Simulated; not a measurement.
# 1H-MoS₂ bilayer: density of states by element and shell

1H-MoS₂ bilayer; a = 3.169 Å in the plane. Calculated with the PBEsol functional (a plane-wave cutoff of 420 eV and 12 × 12 × 1 k-points). The curves are smoothed (Gaussian, σ = 0.13 eV). Zero is the top of the valence band.

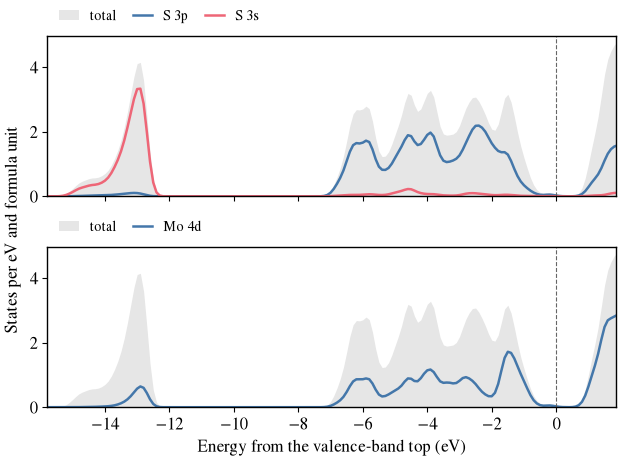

At the top of the valence band, within 1 eV of its edge, the states are mainly Mo 4d (63 %) with S 3p (32 %). A gap of 0.9 eV follows; the lowest empty states (up to 1.5 eV above the edge) are mainly Mo 4d (63 %) with S 3p (31 %). On a band path, which meets the edges better than this mesh, the gap is 0.7 eV. The highest peak of filled states in the plot, at about −12.9 eV, is mainly S 3s (81 %) with Mo 4d (15 %).

PBEsol as a rule gives too small a gap.

The run (SCF, states at listed k-points and DOS, PBEsol, MoS2, 6 atoms, k-mesh 12×12×1, cutoff 420 eV) took 19 s on 4 threads of Intel Xeon at 2.50GHz (Skylake/Cascade Lake), shared host.
